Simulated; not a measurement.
# AsOF3 (model structure) sheet: optical absorption

A sheet has no bulk dielectric constant, so the results for AsOF3 (model structure) are given per area. The cell was made here by substitution or stacking, whether or not such a phase is known.

Program: an electronic-structure code. Level of theory: DFT, PBE, plane-wave PAW, default files, scalar-relativistic, independent-particle optical response without local fields. Results are calculated unless marked as measured.

## (1) The starting structure

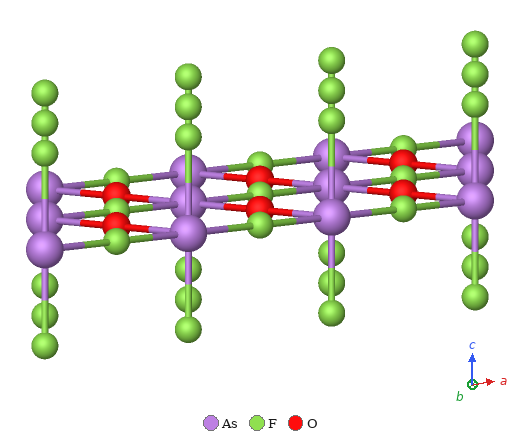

The cell as given, nearly edge on (arsenic purple, fluorine green, oxygen red). 3×2×1 cells are drawn. Some periodic images of atoms are drawn too.

The cell holds 5 atoms: 1 As, 3 F and 1 O. Cell: a = 3.940 Å, b = 5.353 Å, c = 31.000 Å, α = 90.0°, β = 90.0°, γ = 42.6°. All Sb replaced by As in a single layer of SbOF3. Vacuum lies along c. The height across the vacuum is the one that the program set for its solve, not the one typed.

As a file:

```cif
data_structure
_symmetry_space_group_name_H-M 'P 1'
_symmetry_Int_Tables_number 1
_cell_length_a 3.9396
_cell_length_b 5.3530
_cell_length_c 30.9997
_cell_angle_alpha 90.000
_cell_angle_beta 90.000
_cell_angle_gamma 42.613
_cell_volume 442.61
loop_
_atom_site_label
_atom_site_type_symbol
_atom_site_fract_x
_atom_site_fract_y
_atom_site_fract_z
_atom_site_occupancy
As1 As 0.00000 0.00000 0.31905 1
F2 F 0.00000 0.00000 0.37711 1
F3 F 0.50000 0.00000 0.31905 1
F4 F 0.00000 0.00000 0.26099 1
O5 O 0.50000 0.50000 0.31905 1
```

## (2) Relaxation

Spectra hang on bond lengths, so the cell is first brought to its minimum.

This step: DFT, PBE, plane-wave PAW, default files, scalar-relativistic, relaxation.

input.yaml

```yaml
crystal:
  lattice:
    - [3.93956149, 0.0, 0.0]
    - [3.93956149, 3.62421871, 0.0]
    - [0.0, 0.0, 19.78087]
  atoms:
    - { symbol: As, position: [0.0, 0.0, 0.5] }
    - { symbol: F, position: [0.0, 0.0, 0.59099375] }
    - { symbol: F, position: [0.5, 0.0, 0.5] }
    - { symbol: F, position: [0.0, 0.0, 0.40900625] }
    - { symbol: O, position: [0.5, 0.5, 0.5] }
  periodic: [true, true, false]
kpoints:
  mp_grid: { grid: [10, 10, 1] }
scf:
  occupations: { method: fermi_dirac, width: 0.05 }
hamiltonian:
  xc: pbe
  pseudopotentials: { kind: paw }
output:
  forces: true
  stress: true
relax:
  f_tol: 0.02
  max_steps: 50
  cell: {}
```

Started as:

```console
$ dft run input.yaml --threads 4 --pin off --max-ram 8192MiB --backend cpu --events-out ev --progress --plain --runs-dir out
```

Numbers of over 12 decimals in the logs are rounded to 6 here.

What it wrote:

```text
Warning: crystal.periodic: the lattice vector that does not repeat stood 0.000° off the slab's normal, 19.781 Å along it as the deck builds it. The run solves the slab on a vector along the normal, 31.000 Å long, with every atom where it was (on the deck's vector they left 16.18 Å outside them, and the widest stretch free of ions among them is 1.80 Å). A fractional position that the run reports is one of the run's ce [...]
crystal.periodic: the lattice vector that does not repeat stood 0.000° off the slab's normal, 19.781 Å along it as the deck builds it. The run solves the slab on a vector along the normal, 31.000 Å long, with every atom where it was (on the deck's vector they left 16.18 Å outside them, and the widest stretch free of ions among them is 1.80 Å). A fractional position that the run reports is one of the run's cell, which [...]
Engine: dft, x86_64-unknown-linux-gnu
Pseudopotentials: kind: paw
Pseudopotential: As, paw, valence charge 15, recommended cutoff 420 eV (normal), As.paw
Pseudopotential: F, paw, valence charge 7, recommended cutoff 420 eV (normal), F.paw
Pseudopotential: O, paw, valence charge 6, recommended cutoff 420 eV (normal), O.paw
Functional definition: PBE
  parameter kappa = 0.804
  parameter beta = 0.066725
  exchange = pbe_x(kappa = kappa, mu = beta*pi^2/3)
  correlation = pbe_c(beta = beta)
Crystal: 5 atoms, lattice volume = 442.609 Å³
Basis set: ecut = 420 eV, 8607 PW (Γ), exchange–correlation on 54×72×432 points (8 copies of the dense FFT grid, shifted against one another)
Bands: 26, of which v1, the nominal top of the filled ones, is band 21 counted from 1 (20 counted from 0)
Symmetry: 8 space group operations
Space group: Pmmm (ITA 47), of the structure as read, at distance tolerance 7.6e-5 Å
k-points: 36 of 100
Non-local potential: As, projectors of the file, l = 0: 2, l = 1: 2, l = 2: 3, l = 3: 1
Non-local potential: F, projectors of the file, l = 0: 2, l = 1: 2, l = 2: 1
Non-local potential: O, projectors of the file, l = 0: 2, l = 1: 2, l = 2: 1
PAW form: soft (Blöchl's): semilocal exchange-correlation on the pseudo side does not see the compensation charge
PAW one-centre angular grid: As, 590 points (default); XC on 64 Gauss nodes
PAW one-centre angular grid: F, 110 points (default); XC on 64 Gauss nodes
PAW one-centre angular grid: O, 110 points (default); XC on 64 Gauss nodes
Initial density: superposition of atomic densities (neutral atoms: chi_scale 0, normalization atom), corrected by the library's trained network
Initial wavefunctions: pseudopotential atomic-orbital guess
Functional: x = pbe(κ = 0.804, μ = 0.219515), c = pbe(β = 0.066725)
SCF iter   1: F=—  HF=-7845.555690 eV  |F-HF|=—  |Δ(HF+E_count)|=         —  Δρ=3.89e-3  dr2=5.31e-2  ethr=1.77e-3  ⟨swp⟩=8.4  Hψ=5250  notcnv=0
preconditioner: auto → Resta (q_TF=auto, 1.843 Å⁻¹)  ε∞=1.4  [insulator: Δε(μ)=0.546 eV  Ē_g=15.610 eV  σ=0.050 eV  W_gap=0.98  n_scr=50 (ndim 8)  ℏωp=10.0 eV  f_vac=0.833  D(μ)=0.01/eV (n_scr^D=0)  ε∞_Penn≈1.4  vacuum switching on, ρ_ref=1.8e-2 e/Å³]
SCF iter   2: F=—  HF=-7845.554223 eV  |F-HF|=—  |Δ(HF+E_count)|=   1.47e-3  Δρ=3.82e-3  dr2=5.14e-2  ethr=1.26e-4  ⟨swp⟩=3.3  Hψ=2048  notcnv=0  defer=25
preconditioner: auto → LDOS  [insulator: Δε(μ)=0.232 eV  Ē_g=15.602 eV  σ=0.050 eV  W_gap=0.67  n_scr=50 (ndim 8)  ℏωp=10.0 eV  f_vac=0.833  D(μ)=0.24/eV (n_scr^D=2)  ε∞_Penn≈1.4  β→1.0]
SCF iter   3: F=—  HF=-7845.544638 eV  |F-HF|=—  |Δ(HF+E_count)|=   9.58e-3  Δρ=6.44e-4  dr2=8.18e-4  ethr=1.22e-4  ⟨swp⟩=2.4  Hψ=1497  notcnv=0  defer=25
SCF iter   4: F=—  HF=-7845.544683 eV  |F-HF|=—  |Δ(HF+E_count)|=   4.52e-5  Δρ=2.95e-4  dr2=2.27e-4  ethr=1.95e-6  ⟨swp⟩=3.0  Hψ=2205  notcnv=0  defer=25
SCF iter   5: F=—  HF=-7845.544649 eV  |F-HF|=—  |Δ(HF+E_count)|=   3.45e-5  Δρ=8.52e-5  dr2=2.18e-5  ethr=5.40e-7  ⟨swp⟩=2.1  Hψ=1333  notcnv=0  defer=25
SCF iter   6: F=—  HF=-7845.544641 eV  |F-HF|=—  |Δ(HF+E_count)|=   7.09e-6  Δρ=3.28e-5  dr2=2.98e-6  ethr=5.19e-8  ⟨swp⟩=2.8  Hψ=1587  notcnv=0  defer=25
SCF iter   7: F=—  HF=-7845.544642 eV  |F-HF|=—  |Δ(HF+E_count)|=   9.70e-7  Δρ=1.27e-5  dr2=4.13e-7  ethr=7.09e-9  ⟨swp⟩=2.6  Hψ=1526  notcnv=0  defer=25
SCF iter   8: F=-7845.544643 eV  HF=-7845.544643 eV  |F-HF|=1.83e-7  |Δ(HF+E_count)|=   3.14e-7  Δρ=2.43e-6  dr2=1.46e-8  ethr=2.38e-10  ⟨swp⟩=6.1  Hψ=4107  notcnv=0
SCF 1 converged in 8 iterations: F = -7845.544643 eV  dr2 = 1.46e-8
  greatest PAW one-centre occupation: 1.000 electrons in one spin orbital (limit 2), on the As atom at site 0 (counted from 0), in its partial waves of l = 2
relax step   1: F+E_penalty+E_count = -7845.54464294 eV  Δ(F+E_penalty+E_count) = +0.000e0 eV  max|allowed force component| = 1.680e0 eV/Å  Δτ_max = 0.0000 Å  P = -3.878 N/m  Ω = 442.609 Å³  fix = [c, alpha, beta]  reactions: c -0.000 N/m  (8 SCF iters, dr2 threshold 1.00e-7 eV, accepted)
Crystal: 5 atoms, lattice volume = 433.290 Å³
Basis set: ecut = 420 eV, 8449 PW (Γ), exchange–correlation on 54×72×432 points (8 copies of the dense FFT grid, shifted against one another)
Initial density: handed on by an earlier stage of this run
Initial wavefunctions: those handed on with the density
iter 1 solved again at ethr=9.65e-5 eV; its pass at ethr=3.10e-3 eV (dr2=4.05e-2 eV) is discarded
SCF iter   1: F=—  HF=-7845.740856 eV  |F-HF|=—  |Δ(HF+E_count)|=         —  Δρ=5.57e-3  dr2=4.05e-2  ethr=9.65e-5  ⟨swp⟩=2.0  Hψ=5184  notcnv=0
preconditioner: auto → Resta (q_TF=auto, 1.849 Å⁻¹)  ε∞=1.4  [insulator: Δε(μ)=0.846 eV  Ē_g=16.007 eV  σ=0.050 eV  W_gap=1.00  n_scr=46 (ndim 8)  ℏωp=10.1 eV  f_vac=0.834  D(μ)=0.00/eV (n_scr^D=0)  ε∞_Penn≈1.4  vacuum switching on, ρ_ref=1.9e-2 e/Å³]
SCF iter   2: F=—  HF=-7845.733396 eV  |F-HF|=—  |Δ(HF+E_count)|=   7.46e-3  Δρ=2.41e-3  dr2=6.99e-3  ethr=9.63e-5  ⟨swp⟩=2.8  Hψ=1694  notcnv=0
SCF iter   3: F=—  HF=-7845.733133 eV  |F-HF|=—  |Δ(HF+E_count)|=   2.63e-4  Δρ=1.29e-3  dr2=1.96e-3  ethr=1.66e-5  ⟨swp⟩=2.6  Hψ=1685  notcnv=0  defer=1
SCF iter   4: F=—  HF=-7845.733285 eV  |F-HF|=—  |Δ(HF+E_count)|=   1.52e-4  Δρ=6.08e-4  dr2=3.78e-4  ethr=4.67e-6  ⟨swp⟩=2.6  Hψ=1555  notcnv=0  defer=5
SCF iter   5: F=—  HF=-7845.733290 eV  |F-HF|=—  |Δ(HF+E_count)|=   4.87e-6  Δρ=2.23e-4  dr2=4.19e-5  ethr=9.00e-7  ⟨swp⟩=2.8  Hψ=1547  notcnv=0  defer=5
SCF iter   6: F=—  HF=-7845.733313 eV  |F-HF|=—  |Δ(HF+E_count)|=   2.27e-5  Δρ=6.60e-5  dr2=4.89e-6  ethr=9.97e-8  ⟨swp⟩=2.8  Hψ=1573  notcnv=0  defer=5
SCF iter   7: F=-7845.733316 eV  HF=-7845.733315 eV  |F-HF|=1.96e-7  |Δ(HF+E_count)|=   2.42e-6  Δρ=1.45e-5  dr2=2.16e-7  ethr=1.19e-9  ⟨swp⟩=4.9  Hψ=4785  notcnv=0
SCF 2 converged in 7 iterations: F = -7845.733316 eV  dr2 = 2.16e-7
relax step   2: F+E_penalty+E_count = -7845.73331551 eV  Δ(F+E_penalty+E_count) = -1.887e-1 eV  max|allowed force component| = 9.629e-1 eV/Å  Δτ_max = 0.0371 Å  P = -2.304 N/m  Ω = 433.290 Å³  energy of the carried Pulay correction = +6.952e-3 eV  fix = [c, alpha, beta]  reactions: c -0.000 N/m  (7 SCF iters, dr2 threshold 5.00e-7 eV, accepted)
Crystal: 5 atoms, lattice volume = 419.986 Å³
Basis set: ecut = 420 eV, 8245 PW (Γ), exchange–correlation on 54×72×432 points (8 copies of the dense FFT grid, shifted against one another)
iter 1 solved again at ethr=1.89e-4 eV; its pass at ethr=3.10e-3 eV (dr2=7.95e-2 eV) is discarded
SCF iter   1: F=—  HF=-7845.828940 eV  |F-HF|=—  |Δ(HF+E_count)|=         —  Δρ=7.57e-3  dr2=7.89e-2  ethr=1.89e-4  ⟨swp⟩=2.0  Hψ=5347  notcnv=0
preconditioner: auto → Resta (q_TF=auto, 1.859 Å⁻¹)  ε∞=1.4  [insulator: Δε(μ)=1.579 eV  Ē_g=16.574 eV  σ=0.050 eV  W_gap=1.00  n_scr=46 (ndim 8)  ℏωp=10.2 eV  f_vac=0.835  D(μ)=0.00/eV (n_scr^D=0)  ε∞_Penn≈1.4  vacuum switching on, ρ_ref=2.0e-2 e/Å³]
SCF iter   2: F=—  HF=-7845.811807 eV  |F-HF|=—  |Δ(HF+E_count)|=   1.71e-2  Δρ=3.05e-3  dr2=9.95e-3  ethr=1.88e-4  ⟨swp⟩=3.2  Hψ=1786  notcnv=0
SCF iter   3: F=—  HF=-7845.811709 eV  |F-HF|=—  |Δ(HF+E_count)|=   9.73e-5  Δρ=1.54e-3  dr2=2.37e-3  ethr=2.37e-5  ⟨swp⟩=2.7  Hψ=1850  notcnv=0  defer=14
SCF iter   4: F=—  HF=-7845.812109 eV  |F-HF|=—  |Δ(HF+E_count)|=   4.00e-4  Δρ=6.27e-4  dr2=4.25e-4  ethr=5.63e-6  ⟨swp⟩=2.5  Hψ=1484  notcnv=0  defer=14
SCF iter   5: F=—  HF=-7845.812206 eV  |F-HF|=—  |Δ(HF+E_count)|=   9.63e-5  Δρ=2.17e-4  dr2=5.68e-5  ethr=1.01e-6  ⟨swp⟩=2.7  Hψ=1553  notcnv=0  defer=15
SCF iter   6: F=—  HF=-7845.812222 eV  |F-HF|=—  |Δ(HF+E_count)|=   1.61e-5  Δρ=6.12e-5  dr2=4.97e-6  ethr=1.35e-7  ⟨swp⟩=3.1  Hψ=1675  notcnv=0  defer=17
SCF iter   7: F=-7845.812224 eV  HF=-7845.812224 eV  |F-HF|=1.78e-7  |Δ(HF+E_count)|=   1.69e-6  Δρ=1.64e-5  dr2=2.77e-7  ethr=1.19e-9  ⟨swp⟩=4.9  Hψ=4879  notcnv=0
SCF 3 converged in 7 iterations: F = -7845.812224 eV  dr2 = 2.77e-7
relax step   3: F+E_penalty+E_count = -7845.81222369 eV  Δ(F+E_penalty+E_count) = -7.891e-2 eV  max|allowed force component| = 3.483e-1 eV/Å  Δτ_max = 0.0497 Å  P = +0.689 N/m  Ω = 419.986 Å³  energy of the carried Pulay correction = +1.714e-2 eV  fix = [c, alpha, beta]  reactions: c +0.000 N/m  (7 SCF iters, dr2 threshold 5.00e-7 eV, accepted)
[...]
relax step   4: F+E_penalty+E_count = -7845.81718216 eV  Δ(F+E_penalty+E_count) = -4.958e-3 eV  max|allowed force component| = 2.157e-3 eV/Å  Δτ_max = 0.0118 Å  P = +0.028 N/m  Ω = 422.454 Å³  energy of the carried Pulay correction = +1.523e-2 eV  fix = [c, alpha, beta]  reactions: c +0.000 N/m  (6 SCF iters, dr2 threshold 5.00e-7 eV, accepted)
[...]
relax step   5: F+E_penalty+E_count = -7845.80692133 eV  Δ(F+E_penalty+E_count) = +1.026e-2 eV  max|allowed force component| = 2.014e-3 eV/Å  Δτ_max = 0.0000 Å  P = -0.168 N/m  Ω = 422.454 Å³  fix = [c, alpha, beta]  reactions: c -0.000 N/m  stress off target by 2.24e-1 N/m on what of the cell is left free  SCF on the basis re-selected at this cell (its energy is not comparable with the rows above)  (8 SCF iters)
[...]
relax step   6: F+E_penalty+E_count = -7845.80768603 eV  Δ(F+E_penalty+E_count) = -7.647e-4 eV  max|allowed force component| = 7.575e-4 eV/Å  Δτ_max = 0.0000 Å  P = -0.008 N/m  Ω = 421.647 Å³  energy of the carried Pulay correction = +6.171e-4 eV  fix = [c, alpha, beta]  reactions: c -0.000 N/m  (5 SCF iters, dr2 threshold 6.80e-8 eV, accepted)
iter 1 solved again at ethr=4.62e-7 eV; its pass at ethr=3.10e-3 eV (dr2=1.94e-4 eV) is discarded
SCF iter   1: F=—  HF=-7845.806965 eV  |F-HF|=—  |Δ(HF+E_count)|=         —  Δρ=1.02e-5  dr2=7.53e-8  ethr=4.62e-7  ⟨swp⟩=5.2  Hψ=9025  notcnv=0
eigensolver tolerance schedule: the retry pair's looser diagonalisation over-reported the residual by 2572.56 of it (diagonalisation noise at 0.62 of the residual, at the tolerance the schedule requests for it); recorded, not acted on — ethr = c·dr2/N_el stays at c = 1.0e-1
preconditioner: auto → Resta (q_TF=auto, 1.858 Å⁻¹)  ε∞=1.4  [insulator: Δε(μ)=1.354 eV  Ē_g=16.406 eV  σ=0.050 eV  W_gap=1.00  n_scr=46 (ndim 8)  ℏωp=10.2 eV  f_vac=0.836  D(μ)=0.00/eV (n_scr^D=0)  ε∞_Penn≈1.4  vacuum switching on, ρ_ref=2.0e-2 e/Å³]
SCF iter   2: F=—  HF=-7845.807055 eV  |F-HF|=—  |Δ(HF+E_count)|=   9.02e-5  Δρ=4.08e-6  dr2=1.93e-8  ethr=1.79e-10  ⟨swp⟩=3.9  Hψ=2442  notcnv=0
SCF iter   3: F=—  HF=-7845.807055 eV  |F-HF|=—  |Δ(HF+E_count)|=   5.48e-9  Δρ=1.96e-6  dr2=2.72e-9  ethr=4.59e-11  ⟨swp⟩=3.3  Hψ=1990  notcnv=0
SCF iter   4: F=—  HF=-7845.807055 eV  |F-HF|=—  |Δ(HF+E_count)|=   2.64e-9  Δρ=5.24e-7  dr2=8.62e-10  ethr=6.48e-12  ⟨swp⟩=2.3  Hψ=1738  notcnv=0
SCF iter   5: F=—  HF=-7845.807055 eV  |F-HF|=—  |Δ(HF+E_count)|=  2.30e-10  Δρ=1.16e-7  dr2=2.46e-11  ethr=1.00e-12  ⟨swp⟩=7.4  Hψ=6581  notcnv=0
SCF iter   6: F=-7845.807055 eV  HF=-7845.807055 eV  |F-HF|=3.64e-12  |Δ(HF+E_count)|=  2.73e-12  Δρ=8.18e-8  dr2=2.28e-11  ethr=1.00e-12  ⟨swp⟩=7.2  Hψ=4898  notcnv=0
SCF 7 converged in 6 iterations: F = -7845.807055 eV  dr2 = 2.28e-11
relax step   7: F+E_penalty+E_count = -7845.80705479 eV  Δ(F+E_penalty+E_count) = +6.312e-4 eV  max|allowed force component| = 7.127e-4 eV/Å  Δτ_max = 0.0000 Å  P = -0.015 N/m  Ω = 421.647 Å³  fix = [c, alpha, beta]  reactions: c -0.000 N/m  stress off target by 1.61e-2 N/m on what of the cell is left free  SCF on the basis re-selected at this cell (its energy is not comparable with the rows above)  (6 SCF iters)
basis re-selected at this cell: Δ(F+E_penalty+E_count) = +6.312e-4 eV, ΔP = -0.007 N/m vs the last step (what re-selecting the basis moved, of the pressure what is left beyond the Pulay correction that the steps carried, after the strain that the cell walked since its last selection, with what the two solves' SCF thresholds leave and, on support functions, any second-order correction that the steps lacked; it is no m [...]
SCF converged after 6 iterations
Free energy (F): -7845.807055 eV
Harris-Foulkes:  -7845.807055 eV  (|F-HF|=3.64e-12)
Internal energy: -7845.807055 eV  (E = F + TS)
E sigma→0 (E₀):  -7845.807055 eV
Entropy (-TS):   -0.000000 eV (-0.000 meV/atom)
Fermi energy:    -8.171380 eV
--- Per-component energies (eV) ---
  E_band       = -1006.132790
  E_kinetic    = 895.621555
  E_local      = -81300.003245  (includes V_loc(G=0)·N_el)
  E_nonlocal   = -393.443198
  E_hartree    = 40141.938892
  E_xc         = -387.333632
  E_vxc        = -474.321804  (∫ρ·V_xc dr)
  E_paw        = -2604.766101  (= ΣΔE_a)
  E_vpaw       = -17.872452  (= ΣTr[D̂ρ^β])
  E_aug_tail   = 0.008750  (compensation charges beyond the density's cutoff)
  E_ewald      = 35802.169925
  E_smearing   = -0.000000  (= −TS)
  E_closure    = -0.000000  (closes the sum)
  Σ components = -7845.807055   (vs F -7845.807055, Δ=0.00e0)
--- Forces (eV/Å), atoms counted from 1 ---
  atom   1  As    -0.00000000     0.00000000     0.00000000
  atom   2  F      0.00000000     0.00000000     0.00071271
  atom   3  F     -0.00000000    -0.00000000     0.00000000
  atom   4  F     -0.00000000    -0.00000000    -0.00071271
  atom   5  O      0.00000000     0.00000000     0.00000000
  max |Σ_I F_I| component: 1.20e-28 eV/Å
--- 2D stress c σ (N/m, compression-positive) ---
       -0.016079      -0.000000      -0.000000
       -0.000000      -0.014848      -0.000000
        0.000000       0.000000       0.000000
  P = ½ c Tr σ = -0.0155 N/m
--- Relaxed structure (5 steps of the walk, 5 accepted, 2 SCFs on fresh bases) ---
  F+E_penalty+E_count = -7845.80705479 eV   max|allowed force component| = 7.127e-4 eV/Å   (the final SCF, on the basis selected at the relaxed cell)
  cell:  # Å, volume = 421.6465 Å³
    - [3.900828, 0, 0.0]
    - [3.900828, 3.486854, 0.0]
    - [0.0, 0.0, 30.99974215825]
  atoms:
    - { symbol: As, position: [0, 0, 0.319049] }
    - { symbol: F, position: [0, 0, 0.374695] }
    - { symbol: F, position: [0.5, 0.0, 0.319049] }
    - { symbol: F, position: [0, 0, 0.263402] }
    - { symbol: O, position: [0.500000, 0.500000, 0.319049] }
```

Run time: 17 s. Hardware: 4 threads of AMD EPYC 9R45, shared host; peak memory 0.99 GiB.

With the open boundary the program solves in a cell lengthened to 31.0 Å along the normal; volumes below are of that cell.

The steps of the relaxation:

```
step  energy less that of the first step (eV)  largest force component (eV/Å)  volume (Å³)
   1                                   0.0000                          1.6796       442.61
   2                                  -0.1887                          0.9629       433.29
   3                                  -0.2676                          0.3483       419.99
   4                                  -0.2725                          0.0022       422.45
  5*                                  -0.2623                          0.0020       422.45
   6                                  -0.2630                          0.0008       421.65
  7*                                  -0.2624                          0.0007       421.65
```

Relaxation steps marked * repeat the geometry before them on a plane-wave basis chosen anew for their cell, so energy and pressure can jump there.

The run keeps the 8 symmetry operations that it works with, so distortions that break them were not tested.

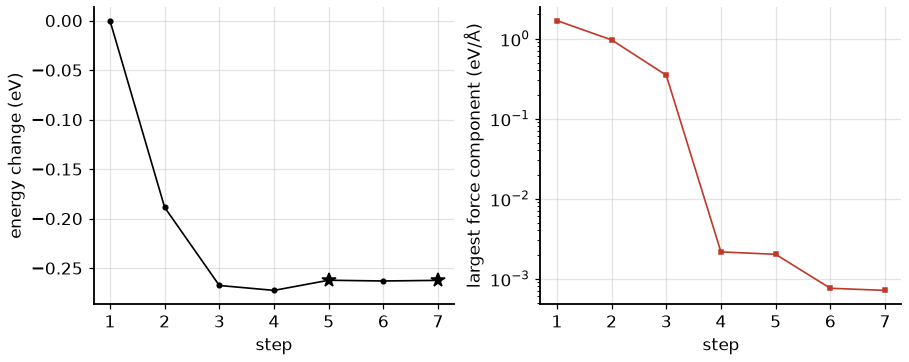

Energy and largest force along the relaxation. Stars mark steps on a basis chosen anew.

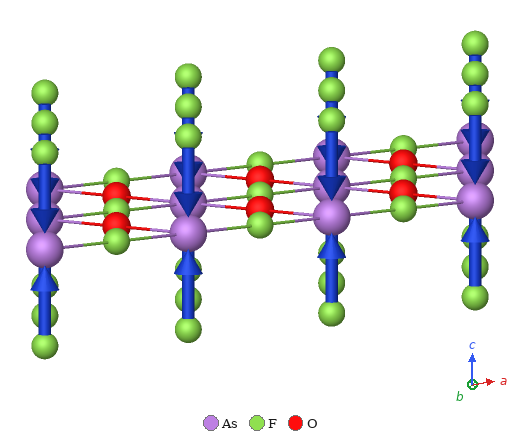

Displacements in the relaxation, exaggerated, measured against the changing cell; the longest in the cell stands for 0.07 Å. 3×2×1 cells are drawn. Some periodic images of atoms are drawn too.

```
cell as run  before  after  change
      a (Å)   3.940  3.901  -1.0 %
      b (Å)   5.353  5.232  -2.3 %
      γ (°)   42.61  41.79  -1.9 %
```

The atoms that moved most (Å, along periodic axes as changes of fractional coordinates times the final cell, across vacuum about the mean position):

```
atom     dx     dy      dz  length
  F2  0.000  0.000  -0.075   0.075
  F4  0.000  0.000   0.075   0.075
```

Final coordinates:

```xyz
5
Lattice="3.9008 0.0000 0.0000 3.9008 3.4869 0.0000 0.0000 0.0000 30.9997" Properties=species:S:1:pos:R:3
As    0.0000    0.0000    9.8904
F     0.0000    0.0000   11.6155
F     1.9504    0.0000    9.8904
F     0.0000    0.0000    8.1654
O     3.9008    1.7434    9.8904
```

The relaxation ends with a largest force component of 7.1e-4 eV/Å.

(Continued in part 2 of 2.)

[Logs are printed without paths, hosts, clocks, repeated set-up lines and the standing remarks that a program may print on its own settings, such as how far it seeks lower states.]

[Hosts, paths, dates, database ids (printed as entryN), source tags and the programs' standing remarks are cut or masked in the printed files.]
